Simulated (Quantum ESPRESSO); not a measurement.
**Relaxation of cell and atoms of SbAs (part 1 of 3)**

- system: SbAs (2 atoms in the cell)
- method: Kohn-Sham DFT of a periodic cell, rev-vdW-DF2, PseudoDojo 0.4.1 SR PBE standard, no spin polarisation (Quantum ESPRESSO 7.5)

The structure derives from a Materials Project entry.

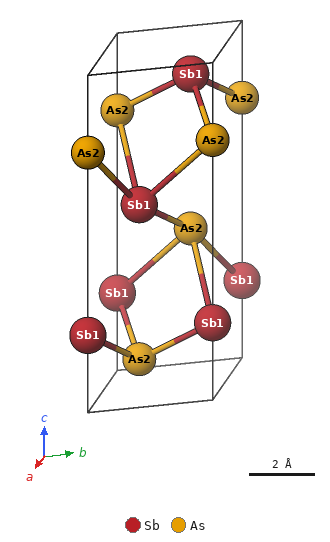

**Figure 1.** The input geometry (ball-and-stick view of the cell 3 times as large as that of the calculation, set on its symmetry axes, seen slightly off an axis; atoms are numbered from 1 in the order of the input).

### Key numbers

- outcome: converged
- space group (tolerance 0.01 Å): R3m (160)
- electrons treated: 30
- free energy: −5357.1807 eV
- Fermi energy: 10.327 eV
- gap on the k-point mesh: 0.28 eV
- pressure: 0.02 GPa
- final volume: 52.32 Å³
- largest force (length of the vector) at the end: under 0.001 eV/Å
- final cell: a = 4.307 Å, b = 4.307 Å, c = 4.307 Å, α = 56.80°, β = 56.80°, γ = 56.80°
- hardware: 1 thread of Arm Neoverse V2, 24 GiB of memory available, shared host
- wall time: 14 min
- peak memory: 0.21 GiB

### Notes

Further notes kept with the run: potentials made for another functional. Notes on the run: SCF correction compared to forces is large. Points of doubt noted for this run: potentials made for another functional.

### Input
```
&CONTROL
  calculation = 'vc-relax'
  prefix = 'pwscf'
  outdir = './tmp'
  pseudo_dir = './pseudo'
  tprnfor = .true.
  tstress = .true.
  disk_io = 'low'
  nstep = 40
  forc_conv_thr = 0.0004
  etot_conv_thr = 1d-05
/
&SYSTEM
  ibrav = 0
  nat = 2
  ntyp = 2
  ecutwfc = 84
  nbnd = 22
  input_dft = 'vdw-df2-b86r'
  occupations = 'smearing'
  smearing = 'fd'
  degauss = 0.00367493
/
&ELECTRONS
  conv_thr = 4d-10
  electron_maxstep = 120
  mixing_beta = 0.5
/
&IONS
  ion_dynamics = 'bfgs'
/
&CELL
  cell_dynamics = 'bfgs'
  press = 0
  press_conv_thr = 0.3
/
ATOMIC_SPECIES
Sb   121.7600 Sb.upf
As    74.9216 As.upf
CELL_PARAMETERS bohr
   3.8412729801    2.2177599891    7.0233453433
  -3.8412729801    2.2177599891    7.0233453433
   0.0000000000   -4.4355199781    7.0233453433
ATOMIC_POSITIONS bohr
Sb     0.0000000000    0.0000000001   16.2429242769
As     0.0000000000    0.0000000000    4.8271538932
K_POINTS automatic
7 7 7 0 0 0
```

Run as:
```bash
OMP_NUM_THREADS=1 pw.x -in pw.in > pw.out
```

### The program's output
```
This program is part of the open-source Quantum ESPRESSO suite
     for quantum simulation of materials; please cite
         "P. Giannozzi et al., J. Phys.:Condens. Matter 21 395502 (2009);
         "P. Giannozzi et al., J. Phys.:Condens. Matter 29 465901 (2017);
         "P. Giannozzi et al., J. Chem. Phys. 152 154105 (2020);
          URL
     in publications or presentations arising from this work. More details at

     IMPORTANT: XC functional enforced from input :
     Exchange-correlation= VDW-DF2-B86R
                           (   1   4  26   0   2   0   0)
     Any further DFT definition will be discarded
     Please, verify this is what you really want

     Message from routine setup:
     using ibrav=0 with symmetry is DISCOURAGED, use correct ibrav instead

     G-vector sticks info
     --------------------
     sticks:   dense  smooth     PW     G-vecs:    dense   smooth      PW
     Sum        1517    1517    455                37307    37307    6029

     Using Slab Decomposition

     bravais-lattice index     =            0
     lattice parameter (alat)  =       8.3067  a.u.
     unit-cell volume          =     358.9922 (a.u.)^3
     number of atoms/cell      =            2
     number of atomic types    =            2
     number of electrons       =        30.00
     number of Kohn-Sham states=           22
     kinetic-energy cutoff     =      84.0000  Ry
     charge density cutoff     =     336.0000  Ry
     scf convergence threshold =      4.0E-10
     mixing beta               =       0.5000
     number of iterations used =            8  plain     mixing
     energy convergence thresh.=      1.0E-05
     force convergence thresh. =      4.0E-04
     press convergence thresh. =      3.0E-01
     Exchange-correlation= VDW-DF2-B86R
                           (   1   4  26   0   2   0   0)
     nstep                     =           40

     celldm(1)=   8.306697  celldm(2)=   0.000000  celldm(3)=   0.000000
     celldm(4)=   0.000000  celldm(5)=   0.000000  celldm(6)=   0.000000

     crystal axes: (cart. coord. in units of alat)
               a(1) = (   0.462431   0.266985   0.845504 )
               a(2) = (  -0.462431   0.266985   0.845504 )
               a(3) = (   0.000000  -0.533969   0.845504 )

     reciprocal axes: (cart. coord. in units 2 pi/alat)
               b(1) = (  1.081243  0.624256  0.394242 )
               b(2) = ( -1.081243  0.624256  0.394242 )
               b(3) = (  0.000000 -1.248512  0.394242 )

     PseudoPot. # 1 for Sb read from file:
     Sb.upf
     Pseudo is Norm-conserving + core correction, Zval = 15.0
     Generated using ONCVPSP code by D. R. Hamann
     Using radial grid of 1434 points,  6 beta functions with:
                l(1) =   0
                l(2) =   0
                l(3) =   1
                l(4) =   1
                l(5) =   2
                l(6) =   2

     PseudoPot. # 2 for As read from file:
     As.upf
     Pseudo is Norm-conserving + core correction, Zval = 15.0
     Generated using ONCVPSP code by D. R. Hamann
     Using radial grid of 1358 points,  6 beta functions with:
                l(1) =   0
                l(2) =   0
                l(3) =   1
                l(4) =   1
                l(5) =   2
                l(6) =   2

     atomic species   valence    mass     pseudopotential
     Sb               15.00   121.76000     Sb( 1.00)
     As               15.00    74.92160     As( 1.00)

      6 Sym. Ops. (no inversion) found

   Cartesian axes

     site n.     atom                  positions (alat units)
         1        Sb     tau(   1) = (   0.0000000   0.0000000   1.9554010  )
         2        As     tau(   2) = (   0.0000000   0.0000000   0.5811159  )

     number of k points=    44  Fermi-Dirac smearing, width (Ry)=  0.0037
                       cart. coord. in units 2pi/alat
        k(    1) = (   0.0000000   0.0000000   0.0000000), wk =   0.0058309
        k(    2) = (   0.0000000  -0.1783588   0.0563203), wk =   0.0349854
        k(    3) = (   0.0000000  -0.3567176   0.1126406), wk =   0.0349854
        k(    4) = (   0.0000000  -0.5350764   0.1689609), wk =   0.0349854
        k(    5) = (  -0.1544633  -0.0891794   0.1126406), wk =   0.0349854
        k(    6) = (  -0.1544633  -0.2675382   0.1689609), wk =   0.0699708
        k(    7) = (  -0.1544633  -0.4458970   0.2252813), wk =   0.0699708
        k(    8) = (  -0.1544633   0.6242558  -0.1126406), wk =   0.0699708
        k(    9) = (  -0.1544633   0.4458970  -0.0563203), wk =   0.0699708
        k(   10) = (  -0.1544633   0.2675382  -0.0000000), wk =   0.0349854
        k(   11) = (  -0.3089265  -0.1783588   0.2252813), wk =   0.0349854
        k(   12) = (  -0.3089265  -0.3567176   0.2816016), wk =   0.0699708
        k(   13) = (  -0.3089265   0.7134352  -0.0563203), wk =   0.0699708
        k(   14) = (  -0.3089265   0.5350764  -0.0000000), wk =   0.0349854
        k(   15) = (  -0.4633898  -0.2675382   0.3379219), wk =   0.0349854
        k(   16) = (  -0.4633898   0.8026146  -0.0000000), wk =   0.0349854
        k(   17) = (  -0.0000000  -0.0000000   0.1689609), wk =   0.0116618
        k(   18) = (  -0.0000000  -0.1783588   0.2252813), wk =   0.0349854
        k(   19) = (  -0.0000000  -0.3567176   0.2816016), wk =   0.0349854
        k(   20) = (  -0.0000000   0.7134352  -0.0563203), wk =   0.0349854
        k(   21) = (  -0.0000000   0.5350764  -0.0000000), wk =   0.0349854
        k(   22) = (  -0.0000000   0.3567176   0.0563203), wk =   0.0349854
        k(   23) = (  -0.1544633  -0.0891794   0.2816016), wk =   0.0349854
        k(   24) = (  -0.1544633  -0.2675382   0.3379219), wk =   0.0699708
        k(   25) = (  -0.1544633   0.8026146  -0.0000000), wk =   0.0699708
        k(   26) = (  -0.1544633   0.6242558   0.0563203), wk =   0.0699708
        k(   27) = (  -0.1544633   0.4458970   0.1126406), wk =   0.0699708
        k(   28) = (  -0.3089265  -0.1783588   0.3942422), wk =   0.0349854
        k(   29) = (  -0.3089265   0.8917940   0.0563203), wk =   0.0699708
        k(   30) = (  -0.3089265   0.7134352   0.1126406), wk =   0.0699708
        k(   31) = (  -0.3089265   0.5350764   0.1689609), wk =   0.0699708
        k(   32) = (   0.6178530   0.3567176  -0.2816016), wk =   0.0349854
        k(   33) = (   0.6178530   0.1783588  -0.2252813), wk =   0.0699708
        k(   34) = (   0.4633898   0.2675382  -0.1689609), wk =   0.0349854
        k(   35) = (  -0.0000000  -0.0000000   0.3379219), wk =   0.0116618
        k(   36) = (  -0.0000000  -0.1783588   0.3942422), wk =   0.0349854
        k(   37) = (  -0.0000000   0.8917940   0.0563203), wk =   0.0349854
        k(   38) = (  -0.0000000   0.7134352   0.1126406), wk =   0.0349854
        k(   39) = (  -0.1544633  -0.0891794   0.4505625), wk =   0.0349854
        k(   40) = (  -0.1544633   0.9809734   0.1126406), wk =   0.0699708
        k(   41) = (  -0.1544633   0.8026146   0.1689609), wk =   0.0699708
        k(   42) = (   0.7723163   0.4458970  -0.2252813), wk =   0.0349854
        k(   43) = (  -0.0000000  -0.0000000   0.5068828), wk =   0.0116618
        k(   44) = (  -0.0000000   1.0701528   0.1689609), wk =   0.0349854

     Dense  grid:    37307 G-vectors     FFT dimensions: (  50,  50,  50)

     Initial potential from superposition of free atoms

     starting charge      29.9992, renormalised to      30.0000

     %%%%%%%%%%%%%%%%%%%%%%%%%%%%%%%%%%%%%%%%%%%%%%%%%%%%%%%%%%%%%%%%%%%%%%%%
     %                                                                      %
     % You are using vdW-DF, which was implemented by the Thonhauser group. %
     % Please cite the following two papers that made this development      %
     % possible and the two reviews that describe the various versions:     %
     %                                                                      %
     %   T. Thonhauser et al., PRL 115, 136402 (2015).                      %
     %   T. Thonhauser et al., PRB 76, 125112 (2007).                       %
     %   K. Berland et al., Rep. Prog. Phys. 78, 066501 (2015).             %
     %   D.C. Langreth et al., J. Phys.: Condens. Matter 21, 084203 (2009). %
     %                                                                      %
     % If you are calculating stress with vdW-DF, please also cite:         %
     %                                                                      %
     %   R. Sabatini et al., J. Phys.: Condens. Matter 24, 424209 (2012).   %
     %                                                                      %
     %%%%%%%%%%%%%%%%%%%%%%%%%%%%%%%%%%%%%%%%%%%%%%%%%%%%%%%%%%%%%%%%%%%%%%%%

     %%%%%%%%%%%%%%%%%%%%%%%%%%%%%%%%%%%%%%%%%%%%%%%%%%%%%%%%%%%%%%%%%%%%%%%%
     %                                                                      %
     %  vdW-DF NEWS:                                                        %
     %                                                                      %
     %  * vdW-DF3 is now available. DOI: 10.1021/acs.jctc.0c00471           %
     %    use with input_dft = 'vdW-DF3-opt1' or 'vdW-DF3-opt2'             %
     %                                                                      %
     %  * Unscreened and range-separated hybrid vdW-DF-cx functionals       %
     %    DOI: 10.1063/1.4986522 and 10.1088/1361-648X/ac2ad2               %
     %    use with input_dft = 'vdW-DF-cx0'    and 'vdW-DF-ahcx'            %
     %  * Unscreened and range-separated hybrid vdW-DF2-b86r functionals    %
     %    DOI: 10.1063/1.4986522 and DOI: 10.1103/PhysRevX.12.041003        %
     %    use with input_dft = 'vdW-DF2-br0' and 'vdW-DF2-ahbr'             %
     %                                                                      %
     %%%%%%%%%%%%%%%%%%%%%%%%%%%%%%%%%%%%%%%%%%%%%%%%%%%%%%%%%%%%%%%%%%%%%%%%

     Starting wfcs are   18 randomized atomic wfcs +    4 random wfcs

     Self-consistent Calculation

     iteration #  1     ecut=    84.00 Ry     beta= 0.50
     Davidson diagonalization with overlap
     ethr =  1.00E-02,  avg # of iterations =  6.1

     Threshold (ethr) on eigenvalues was too large:
     Diagonalizing with lowered threshold

     Davidson diagonalization with overlap
     ethr =  1.07E-04,  avg # of iterations =  5.0

     total energy              =    -393.73831106 Ry
     estimated scf accuracy    <       0.03211054 Ry

     iteration #  2     ecut=    84.00 Ry     beta= 0.50
     Davidson diagonalization with overlap
     ethr =  1.07E-04,  avg # of iterations =  2.0

     total energy              =    -393.74379332 Ry
     estimated scf accuracy    <       0.00631948 Ry

     iteration #  3     ecut=    84.00 Ry     beta= 0.50
     Davidson diagonalization with overlap
     ethr =  2.11E-05,  avg # of iterations =  2.5

     total energy              =    -393.74485743 Ry
     estimated scf accuracy    <       0.00085319 Ry

     iteration #  4     ecut=    84.00 Ry     beta= 0.50
     Davidson diagonalization with overlap
     c_bands:  1 eigenvalues not converged
     c_bands:  1 eigenvalues not converged
     ethr =  2.84E-06,  avg # of iterations =  5.7

     total energy              =    -393.74494399 Ry
     estimated scf accuracy    <       0.00002300 Ry

     iteration #  5     ecut=    84.00 Ry     beta= 0.50
     Davidson diagonalization with overlap
     c_bands:  1 eigenvalues not converged
     ethr =  7.67E-08,  avg # of iterations =  6.2

     total energy              =    -393.74496518 Ry
     estimated scf accuracy    <       0.00000281 Ry

     iteration #  6     ecut=    84.00 Ry     beta= 0.50
     Davidson diagonalization with overlap
     ethr =  9.36E-09,  avg # of iterations =  2.0

     total energy              =    -393.74496555 Ry
     estimated scf accuracy    <       0.00000013 Ry

     iteration #  7     ecut=    84.00 Ry     beta= 0.50
     Davidson diagonalization with overlap
     ethr =  4.45E-10,  avg # of iterations =  2.5

     total energy              =    -393.74496557 Ry
     estimated scf accuracy    <       0.00000002 Ry

     iteration #  8     ecut=    84.00 Ry     beta= 0.50
     Davidson diagonalization with overlap
     ethr =  5.58E-11,  avg # of iterations =  3.0

     total energy              =    -393.74496557 Ry
     estimated scf accuracy    <          1.3E-09 Ry

     iteration #  9     ecut=    84.00 Ry     beta= 0.50
     Davidson diagonalization with overlap
     ethr =  4.46E-12,  avg # of iterations =  3.5

     End of self-consistent calculation

          k = 0.0000 0.0000 0.0000 (  4695 PWs)   bands (ev):

   -25.5692 -25.5692 -25.5527 -25.5527 -25.5452 -19.2238 -19.2238 -19.1940
   -19.1940 -19.1878  -3.4835   4.4450   7.8855   8.3267   8.3267  12.0309
    12.9546  12.9546  16.3466  16.3466  16.5092  17.9752

          k = 0.0000-0.1784 0.0563 (  4658 PWs)   bands (ev):

   -25.5691 -25.5690 -25.5527 -25.5527 -25.5450 -19.2242 -19.2222 -19.1947
   -19.1945 -19.1867  -3.2521   3.7144   7.9134   8.2124   8.4149  12.0356
    12.4457  12.6034  15.4862  16.0430  16.4471  19.4031

          k = 0.0000-0.3567 0.1126 (  4652 PWs)   bands (ev):

   -25.5690 -25.5684 -25.5526 -25.5526 -25.5447 -19.2253 -19.2185 -19.1962
   -19.1956 -19.1841  -2.5796   2.1477   7.7821   7.9968   8.9047  11.0899
    11.5874  11.8363  15.9588  16.7617  17.6909  21.3905

          k = 0.0000-0.5351 0.1690 (  4649 PWs)   bands (ev):

   -25.5688 -25.5680 -25.5526 -25.5525 -25.5445 -19.2263 -19.2157 -19.1973
   -19.1964 -19.1820  -1.6181   0.5975   7.7930   7.8565   9.4557  10.1818
    10.7465  11.3017  17.3706  18.9290  19.8843  19.9087

          k =-0.1545-0.0892 0.1126 (  4667 PWs)   bands (ev):

   -25.5691 -25.5690 -25.5527 -25.5526 -25.5450 -19.2244 -19.2221 -19.1953
   -19.1938 -19.1866  -3.1998   3.6199   7.4267   7.8664   9.2044  11.3104
    12.4439  13.3447  15.4057  16.5576  17.0983  18.7297

          k =-0.1545-0.2675 0.1690 (  4656 PWs)   bands (ev):

   -25.5690 -25.5686 -25.5526 -25.5525 -25.5448 -19.2248 -19.2199 -19.1965
   -19.1942 -19.1846  -2.7018   2.5992   7.0022   7.4457   9.0371  11.2583
    12.6369  13.0314  14.8805  17.4121  18.1274  19.8661

          k =-0.1545-0.4459 0.2253 (  4660 PWs)   bands (ev):

   -25.5688 -25.5682 -25.5526 -25.5525 -25.5445 -19.2250 -19.2175 -19.1974
   -19.1955 -19.1824  -1.8349   1.1629   6.7664   7.1850   8.6306  11.3988
    12.0324  12.6525  15.9436  18.6060  19.7322  20.3937

          k =-0.1545 0.6243-0.1126 (  4666 PWs)   bands (ev):
```
